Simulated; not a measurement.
# In2O3 (R-3c): F_O, q = 0, part 2 of 2

Aim: the structure, spin and electronic states of F_O in In2O3 (R-3c) with charge 0. The model is a cell of 80 host atoms with 1 O taken out and 1 F put in.

Plane-wave PAW DFT, r2SCAN; relaxation and single points of a defect supercell.

So far: The structure; Relaxation, r2SCAN.

## Step 3: Levels and charges at this geometry

Level of this step: plane-wave PAW DFT, r2SCAN; single point of a neutral defect supercell on the structure relaxed with r2SCAN; PAW set soft_1.

Defect states can disperse in a cell of this size, so the energy is taken again at a 2×2×2 shifted mesh, on the relaxed structure. This run also reports how far each state near the gap is spread, and the spin density at the nuclei.

The sampling is now a 2×2×2 shifted mesh.

The input, q0_M1.point/input.yaml:

```yaml
crystal:
  checkpoint: "../q0_M1.relax.run"
  host: checkpoint
basis:
  ecutwfc: 500
  xc_grid: 2
hamiltonian:
  xc: r2scan
  pseudopotentials: { kind: paw, paw: { folder: soft_1 } }
kpoints:
  mp_grid: { grid: [2, 2, 2], shift: [0.5, 0.5, 0.5] }
magnetization:
  spin_polarized: true
  initial_magnetization: 1
  spin_locking: { lock_magnetization: hard }
scf:
  occupations: { method: fermi_dirac, width: 0.01 }
  max_iter: 80
output:
  forces: true
  eigenvalues: true
  charged_corrections:
    epsilon: [5.22, 5.22, 4.98]
    static_epsilon: [12.14, 12.14, 15.15]
    defect_position: [0.523294, 0.375, 0.726706]
  eigenstates: { localisation: true }
  populations: true
  efg: {}
checkpoint:
  read: "../q0_M1.relax.run"
  write: "../q0_M1.point.run"
  compress: false
  write_wavefunctions: false
  write_every: 100000
```

The run is started by

```
dft run input.yaml --threads 4 --pin off --max-ram 15073MiB --backend cpu --events-out ev --progress --plain --runs-dir out
```

Numbers of over 12 decimals in the logs are rounded to 6 here.

Log:

```text
[...]
crystal.checkpoint: the structure is that of <dir>, a `relax` run, at its step 4: its result, under r2scan at a charge of 0 e; 80 atoms read, 0 with a starting moment; crystal.structure_sha256 for this input is
In: output.efg is read without spin–orbit coupling, which moves field gradients at and beside such atoms by some per cent and up to a factor of two; PAW files take it under magnetization.noncollinear and magnetization.spin_orbit
[...]
Crystal: 80 atoms, lattice volume = 1020.616 Å³
Basis set: ecut = 500 eV, 25859 PW (Γ), exchange–correlation on 180×180×180 points (8 copies of the dense FFT grid, shifted against one another)
Bands: 433, of which v1, the nominal top of the filled ones, is band 353 counted from 1 (352 counted from 0)
Symmetry: 1 space group operations
[...]
k-points: 4 of 8 (time reversal used)
[...]
Stability of the state it starts from, as read at its close in the collinear treatment: not read, because the mixer in use, unlike msr1, does not test its closes by its own steps (another_mixer); its run was given moments
Starting moments: Σ|m| = 1 μB on 80 of 80 sites; this step starts from the density that it was given
[...]
SCF iter   8: F=-207134.588766 eV  HF=-207134.588766 eV  |F-HF|=2.64e-8  |Δ(HF+E_count)|=   8.92e-8  Δρ=1.00e-6 (↑1.00e-6 ↓8.98e-7)  dr2=2.52e-8  dr2_τ=3.05e-10  dr2_m=4.03e-10  M=1.000 μB ∫|m|=1.054 μB  ethr=1.42e-11  ⟨swp⟩=4.5  Hψ=9937  notcnv=0
SCF 1 converged in 8 iterations: F = -207134.588766 eV  dr2 = 2.52e-8
[...]
this state was not tested for a lower state beside it, because the mixer in use, unlike msr1, does not test its closes by its own steps (another_mixer; see scf.mixing.algorithm and scf.lower_state_search)
SCF converged after 8 iterations
Magnetization: 1.0000 μB (353.0000 up, 352.0000 down)
Absolute magnetization: 1.0291 μB (∫|ρ↑−ρ↓|, with the PAW one-centre terms)
[...]
Per-site moments (μB) at R_I (Å): [(0.00335071, 0.877142), (0.00368968, 0.877264), (0.00378242, 0.874705), [... 77 left out ...]
Free energy (F): -207134.588766 eV
[...]
Internal energy: -207134.588766 eV  (E = F + TS)
E sigma→0 (E₀):  -207134.588766 eV
Fermi energy:    11.171493 (↑ 11.942284, ↓ 9.581241) eV
[...]
--- Forces (eV/Å), atoms counted from 1 ---
  atom   1  In    -0.00051101     0.00214166    -0.00594599
  atom   2  In     0.00509838    -0.00698912     0.00299416
  [... 3 atoms left out ...]
  atom   6  O     -0.00312160    -0.00142102    -0.00295868
  [... 4 atoms left out ...]
  atom  11  In     0.00821995     0.00978521     0.01300017
  atom  12  In     0.00424936     0.01359454    -0.00887026
  [... 5 atoms left out ...]
  atom  18  O      0.01550861     0.01289459    -0.00610664
  [... 18 atoms left out ...]
  atom  37  O      0.00156698    -0.00400911    -0.00436694
  atom  38  O      0.00116817     0.02173902     0.00817957
  [... 14 atoms left out ...]
  atom  53  In    -0.01814114    -0.00146048     0.01219218
  [... 1 atom left out ...]
  atom  55  F     -0.00257344    -0.00926331     0.00273575
  [... 4 atoms left out ...]
  atom  60  O      0.02329484    -0.01932189     0.00914469
  [... 13 atoms left out ...]
  atom  74  In     0.00641660    -0.01744359    -0.00675756
  [... 6 atoms left out ...]
  max |Σ_I F_I| component: 5.04e-4 eV/Å
--- PAW observables at the nuclei: V_zz in 10²¹ V/m², potentials from the cell's mean, atoms counted from 1 ---
  [... 10 lines on atoms farther from the defect left out ...]
  atom   6  O  V_zz =    -4.059960   η = 0.3444   by run symmetry: allowed
            electrostatic potential = -627.365958 V   contact ρ = 2156.814355 e/Å³   contact ρ_s (e/Å³): all electrons +0.463141, valence +0.454771
  [... 8 lines on atoms farther from the defect left out ...]
  atom  11  In V_zz =    +9.542993   η = 0.2223   by run symmetry: allowed
[...]
atom  12  In V_zz =    +9.565633   η = 0.2204   by run symmetry: allowed
[...]
atom  18  O  V_zz =    -4.727794   η = 0.4722   by run symmetry: allowed
[...]
atom  37  O  V_zz =    -4.062603   η = 0.3444   by run symmetry: allowed
[...]
atom  38  O  V_zz =    -4.732289   η = 0.4729   by run symmetry: allowed
[...]
atom  53  In V_zz =   +10.680138   η = 0.4723   by run symmetry: allowed
[...]
atom  55  F  V_zz =    -4.587135   η = 0.8911   by run symmetry: allowed
[...]
atom  60  O  V_zz =    -4.392168   η = 0.7058   by run symmetry: allowed
[...]
atom  74  In V_zz =   +10.675708   η = 0.4728   by run symmetry: allowed
[...]
--- Band table (eV; the first three rows and the last of 8) ---
[...]
[... further k-points left out ...]
--- Löwdin populations: 80 sites ---
  site symbol       q [e]    m [muB]
     0     In     11.7529     0.0163
     1     In     11.7522     0.0174
  [... 3 atoms left out ...]
     5      O      6.7816     0.0100
  [... 4 atoms left out ...]
    10     In     11.7476     0.0218
    11     In     11.7476     0.0217
  [... 5 atoms left out ...]
    17      O      6.7809     0.0100
  [... 18 atoms left out ...]
    36      O      6.7816     0.0100
    37      O      6.7809     0.0100
  [... 14 atoms left out ...]
    52     In     11.7287     0.0217
  [... 1 atom left out ...]
    54      F      7.4779     0.0038
  [... 4 atoms left out ...]
    59      O      6.7844     0.0099
  [... 13 atoms left out ...]
    73     In     11.7287     0.0216
  [... 6 atoms left out ...]
  spilling = 0.003653 (of n_electrons = 705.000000)
```

The job ended after 9.7 min (4 threads of Arm Neoverse V2, shared host; peak memory 11 GiB; 35 min of CPU time).

Under r2SCAN at a 2×2×2 shifted mesh the largest force component on this structure is 0.03 eV/Å.

From eigenstates.tsv, first k-point; energies on the run's zero. The participation number counts the atoms that a state is spread over, of 80; bands count from 0.

```
spin  band  energy (eV)  occupation  participation  largest share on  share
down   346        8.399        1.00           43.4               O60   0.05
down   347        8.412        1.00           45.1               O58   0.04
down   348        8.424        1.00           40.1               O25   0.05
down   349        8.452        1.00           45.2               O40   0.04
down   350        8.455        1.00           32.5               O30   0.06
down   351        8.463        1.00           35.9               O10   0.05
down   352       10.683        0.00           79.6              In11   0.02
down   353       12.508        0.00           79.1              In11   0.02
down   354       13.751        0.00           47.9              In11   0.06
down   355       13.778        0.00           59.1              In53   0.04
down   356       13.793        0.00           64.6              In74   0.03
  up   347        8.395        1.00           44.3               O58   0.04
  up   348        8.406        1.00           40.0               O25   0.05
  up   349        8.433        1.00           44.6               O40   0.04
  up   350        8.437        1.00           32.4               O30   0.06
  up   351        8.445        1.00           36.2               O10   0.05
  up   352       10.647        1.00           79.5              In11   0.02
  up   353       12.474        0.00           79.0              In11   0.02
  up   354       13.713        0.00           47.5              In11   0.06
  up   355       13.741        0.00           58.5              In53   0.04
  up   356       13.756        0.00           64.3              In74   0.03
  up   357       13.973        0.00           66.3              In21   0.03
```

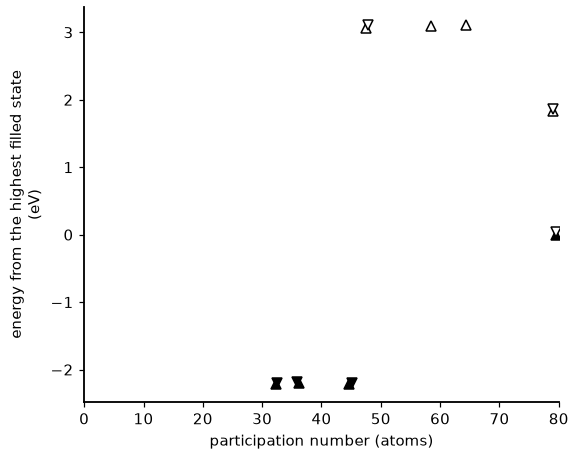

States next to the filling edge at the first k-point: energy against spread. Filled marks are occupied, open marks empty; triangles up and down are the spins.

Löwdin populations of the atoms near the centre, and their excess over far atoms of the same element, which can also hold differences between inequivalent host sites (the log counts sites from 0):

```csv
atom,distance from the centre (Å),electrons,excess
F55,0.10,7.478,-
In53,2.27,11.729,-0.024
In74,2.28,11.729,-0.024
In11,2.36,11.748,-0.005
In12,2.37,11.748,-0.005
O6,2.77,6.782,-0.004
O37,2.78,6.782,-0.004
O18,2.91,6.781,-0.005
```

The atoms' spheres hold 0.51 of the 1 μB, none over 0.01 μB.

Contact couplings A = (2/3) μ0 ge μB gN μN ρs / (2S h), for each element's most abundant magnetic isotope:

| atom | isotope | distance from the centre (Å) | contact spin density (e/Å³) | A (MHz) |
| --- | --- | --- | --- | --- |
| In11 | 115In | 2.36 | 3.22 | 470.4 |
| In12 | 115In | 2.37 | 3.21 | 469.0 |
| In53 | 115In | 2.27 | 3.12 | 455.3 |
| In74 | 115In | 2.28 | 3.11 | 453.9 |
| In54 | 115In | 4.47 | 2.64 | 385.5 |
| In73 | 115In | 4.48 | 2.64 | 385.0 |
| In3 | 115In | 4.75 | 2.63 | 384.2 |
| In32 | 115In | 4.86 | 2.63 | 383.9 |
| In24 | 115In | 4.76 | 2.63 | 383.8 |
| In31 | 115In | 4.86 | 2.63 | 383.4 |

## Step 4: Results

```yaml
charge: 0
total_moment: 1.00 μB, locked in the input
energy_gained_in_the_first_finished_relaxation_of_this_state_as_set_up: 1.98 eV, from the randomly displaced start
largest_displacement_from_the_ideal_sites: 0.15 Å
neighbours_of_f55: In 2.23, In 2.23, In 2.44, In 2.44, O 2.86, O 2.86 Å
move_of_f55_off_its_site: 0.10 Å
states_at_the_filling_edge: highest filled above lowest empty
```

At charge 0 the cell relaxes by 1.98 eV from its start (a figure that depends in part on that start) in its first finished relaxation; after the last one (r2SCAN) atoms stand up to 0.15 Å from the ideal sites. The energy fell by 1.981 eV from the randomly displaced start; against the sites as typed, In53 ends farthest off, by 0.15 Å, once the mean shift is taken out. Under r2SCAN at a 2×2×2 shifted mesh, the highest filled level lies above the lowest empty one, over k-points or spin channels, under a smearing of 0.01 eV. Under r2SCAN the spin or a carrier reads as spread out; as far as it is, those hyperfine couplings shrink as the cell grows and aren't those of a centre alone. What this leaves open: r2SCAN makes the gap too small and tends to spread out bound carriers; spin–orbit coupling, which can matter with heavy atoms, is left out.

[Logs are printed without paths, hosts, clocks, repeated set-up lines and the standing remarks that a program may print on its own settings, such as how far it seeks lower states.]

[Hosts, paths, dates, database ids (printed as entryN), source tags and the programs' standing remarks are cut or masked in the printed files.]

[A defect's name tells the site on which it was built; relaxed atoms can leave that site.]

[For some hosts the program warned that the k-mesh of the response run may be too coarse for force constants and the static dielectric constant; such warnings are not shown here.]
